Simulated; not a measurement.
System: Ge3N4 (P6_3/m).

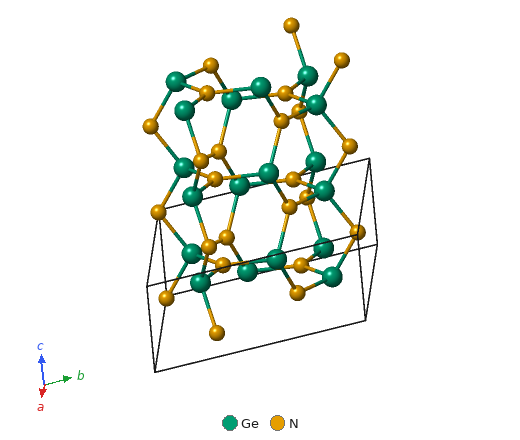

The structure (germanium teal, nitrogen orange). 1×1×3 cells are drawn.

It takes space group P6_3/m (No. 176, hexagonal). Conventional cell: a = 8.051 Å, b = 8.051 Å, c = 3.084 Å, α = 90.00°, β = 90.00°, γ = 120.00°. Nearest to Ge lie 4 N at 1.83 to 1.85 Å. N has 3 Ge at 1.83 Å nearest. Nearest to N lie 3 Ge at 1.84 to 1.85 Å. Farther neighbours and most contacts between anions are not listed.

```xyz
14
Lattice="8.0509 0.0000 0.0000 -4.0255 6.9723 0.0000 0.0000 0.0000 3.0835" Properties=species:S:1:pos:R:3 pbc="T T T"
Ge    5.7275    1.6419    2.3126
Ge    1.4418    5.7811    0.7709
Ge    0.2602    2.8331    0.7709
Ge    3.7653    4.1392    2.3126
Ge    2.5836    1.1912    2.3126
Ge   -1.7020    5.3304    0.7709
N     4.0255    2.3241    2.3126
N     0.0000    4.6482    0.7709
N     1.4755    6.7821    2.3126
N     2.9152    4.6689    0.7709
N     6.6112    2.1132    0.7709
N    -2.5858    4.8591    2.3126
N     2.5499    0.1902    0.7709
N     1.1102    2.3034    2.3126
```

The cell and positions are those that the Materials Project relaxed with its own functionals (PBE, PBE+U or r2SCAN), kept fixed. PAW set soft_2, made with PBE.

Gaps computed with an electronic-structure code without a self-energy: LDA 2.13 eV, PBEsol 2.12 eV, PBE 2.16 eV, PBE+SOC 2.16 eV, HSE06 3.67 eV, PBE0 4.39 eV and DDH-PBE0 3.90 eV.

What gap should G0W0 on PBE give (3×3×4 mesh, 795 empty bands, screening to 160 eV, default PAW files)?

About 3.64 eV: on its mesh the run moves the gap from 2.16 eV by +1.48 eV. Among the scalar-relativistic levels given, HSE06 is nearest (+0.03 eV). Bands and cutoff are finite, so the gap is not at the basis limit. The miss can reach some tenths of an eV and take either sign; the mesh is an error of its own. The 3×3×4 mesh is coarse for this cell (its supercell is 12 Å along the shortest edge). The RPA ε∞ on it, from the PBE start, is 4.87 and 5.50; such meshes misread the long-range screening, most where the gap is narrow. The many-body steps are scalar-relativistic: spin-orbit coupling is not in them.

Wall times in the study that this comes from, which may hold more runs than are used here (Ge3N4, 14 atoms, cutoff 420 eV), all on 1 × NVIDIA H100 80GB HBM3 (shared by up to 6 runs) with 2 threads of AMD EPYC 7R13 (Zen 3), shared host:

| run | level | k-mesh | empty bands | screening cutoff | frequencies | wall time |
| --- | --- | --- | --- | --- | --- | --- |
| SCF and bands | PBE | 6×6×8 | – | – | – | 7.8 s |
| G0W0 | PBE | 3×3×4 | 795 | 160 eV | contour deformation | 39 s |
| SCF and bands | HSE06 | 3×3×6 | – | – | – | 50 s |
| SCF and bands | PBE, spin-orbit | 6×6×8 | – | – | – | 9.4 s |
| SCF and bands | PBE0 | 3×3×6 | – | – | – | 57 s |
| SCF and bands | LDA | 6×6×8 | – | – | – | 6.3 s |
| SCF and bands | PBEsol | 6×6×8 | – | – | – | 8.2 s |
| SCF and bands | dielectric-dependent PBE0 | 3×3×6 | – | – | – | 3.9 min |

[Paths, hosts, dates, memory and timing lines, banners, echoed tables and standing remarks are left out of the program output.]

[Logs are printed without paths, hosts, clocks, repeated set-up lines and the standing remarks that a program may print on its own settings, such as how far it seeks lower states.]

[Runs of the session that timed out or met a known fault of the program may be left out.]

[Cells called generated may have been cut or substituted from an entry of the Crystallography Open Database or the Materials Project.]

[Hosts, paths, dates, database ids (printed as entryN), source tags and the programs' standing remarks are cut or masked in the printed files.]
